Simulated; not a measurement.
In doubt: masses and optical values from hybrid runs of this build are listed as unsure (in some of the runs), which bears on the screening that GW takes from such a start.

System: Te2Mo (layers cut from the bulk crystal).

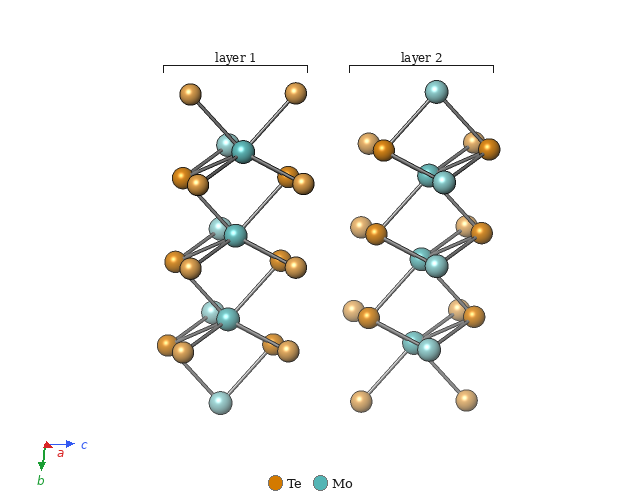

The structure (tellurium orange, molybdenum teal). 1×3×1 cells are drawn. Some periodic images of atoms are drawn too.

The cell holds 6 atoms: 4 Te and 2 Mo. Cell: a = 3.439 Å, b = 3.439 Å, c = 43.800 Å, α = 90.0°, β = 90.0°, γ = 120.0°. It derives from Te2Mo. Regions: layer 1, 3 atoms (2 Te and 1 Mo); layer 2, 3 atoms (2 Te and 1 Mo). Vacuum lies along c.

```xyz
6
Lattice="3.4389 0.0000 0.0000 -1.7195 2.9782 0.0000 0.0000 0.0000 43.8000" Properties=species:S:1:pos:R:3
Te    0.0000    1.9855   16.7499
Mo    1.7195    0.9927   18.5643
Te    0.0000    1.9855   20.3823
Te    1.7195    0.9927   23.4177
Mo    0.0000    1.9855   25.2357
Te    1.7195    0.9927   27.0501
```

The structure was relaxed with PBEsol-D3(BJ). The runs that relaxed it are not among those shown. Spin-orbit coupling is left out unless a run names it. PAW set soft_2, made with PBE.

Gaps computed with an electronic-structure code without a self-energy: HSE06 1.15 eV and r2SCAN 0.88 eV.

Question: Estimate the G0W0@HSE06 gap with 9×9×1 mesh, 473 empty bands, screening to 60 eV, default PAW files.

About 1.30 eV: on its mesh the run moves the gap from 1.15 eV by +0.15 eV. Among the scalar-relativistic levels given, HSE06 is nearest (−0.15 eV). Bands and cutoff are finite, so the gap is not at the basis limit. The miss can reach some tenths of an eV and take either sign; the mesh is an error of its own. The mesh in the plane is coarse for a sheet; gap and any exciton binding can still move on denser ones. The many-body steps are scalar-relativistic: spin-orbit coupling is not in them.

Measured cost of the runs behind these results (Te2Mo, 6 atoms), all on 1 × NVIDIA GB200 with 32 threads of Arm Neoverse V2, shared host:

| run | level | k-mesh | cutoff | empty bands | screening cutoff | frequencies | wall time |
| --- | --- | --- | --- | --- | --- | --- | --- |
| SCF and bands | HSE06 | 6×6×1 | 420 eV | – | – | – | 6.9 s |
| SCF and bands | r2SCAN | 6×6×1 | 500 eV | – | – | – | 1.8 s |
| G0W0 | HSE06 | 9×9×1 | 420 eV | 473 | 60 eV | contour deformation | 64 s |

[Paths, hosts, dates, memory and timing lines, banners, echoed tables and standing remarks are left out of the program output.]

[Logs are printed without paths, hosts, clocks, repeated set-up lines and the standing remarks that a program may print on its own settings, such as how far it seeks lower states.]

[Runs of the session that timed out or met a known fault of the program may be left out.]

[Cells called generated may have been cut or substituted from an entry of the Crystallography Open Database or the Materials Project.]

[Hosts, paths, dates, database ids (printed as entryN), source tags and the programs' standing remarks are cut or masked in the printed files.]
